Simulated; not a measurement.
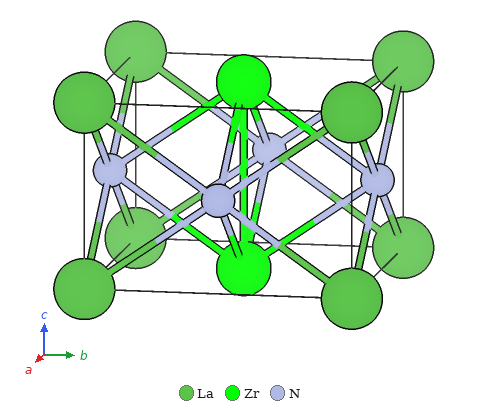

Figure: ball-and-stick view slightly off an axis. One conventional unit cell is outlined, and atoms on its boundary appear in each equivalent place. Cell: a = 4.29 Å, b = 4.29 Å, c = 2.99 Å, α = 90.00°, β = 90.00°, γ = 90.00°.

The cell started as a structure type filled with these elements by a generator (whether the compound takes this form wasn't checked). Earlier steps of the study may have refined or changed the cell and positions. It was the input of a calculation with the program.

Question: Summary of the structure:

Answer: It has the composition LaZrN2. Its lattice is primitive tetragonal, its space group P4/mmm (No. 123). Counting shared atoms by their share gives 1 La, 1 Zr, 2 N, or 4 atoms. La bonds to eight N in a cubic arrangement at about 2.6 Å. The Zr atoms are each bonded to eight N and two Zr (about 2.6 Å to N, 3.0 Å to Zr). Each N atom is coordinated by four La and four Zr in a cubic arrangement (about 2.6 Å to La, 2.6 Å to Zr). The bonds build a three-dimensional framework.

Results below were computed with an electronic-structure code, DFT PBE, scalar-relativistic, plane waves, PAW; the settings were 420 eV cutoff, k-points on a 12×12×16 grid, Gaussian smearing of 0.1 eV, no spin polarisation.

Question: What is the band gap, if any?

Answer: A metal: bands cross the Fermi level.

Question: What net charge does each kind of atom have (Bader)?

Answer: La +1.53 e; Zr +1.74 e; N -1.64 e.

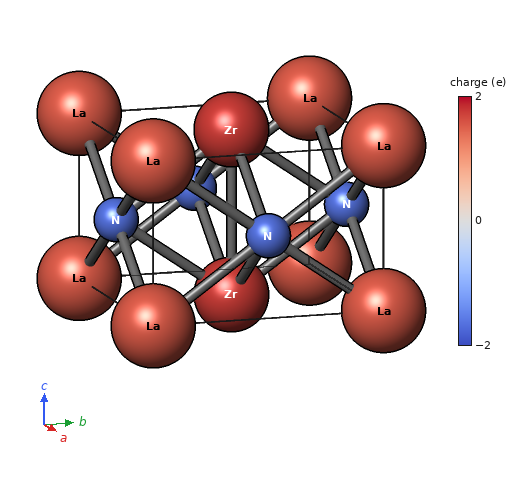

The atoms coloured by those charges. The run's cell of 4 atoms is drawn.

Question: Does the calculation find this structure at rest?

Answer: Yes. All forces vanish to within 0.01 eV/Å. The pressure is 0.0 GPa, close to zero.

Cost: the PBE single point behind this (4 atoms in its input) took 60 s (wall time) on one thread of Intel Xeon at 2.7 GHz, with a peak memory of 0.68 GiB. Command: `dft run input.yaml --threads 1 --pin off --max-ram 2560MiB --backend cpu --events-out ev --progress --plain --runs-dir out`. The host was shared, so the time is rough. The program was a development build.
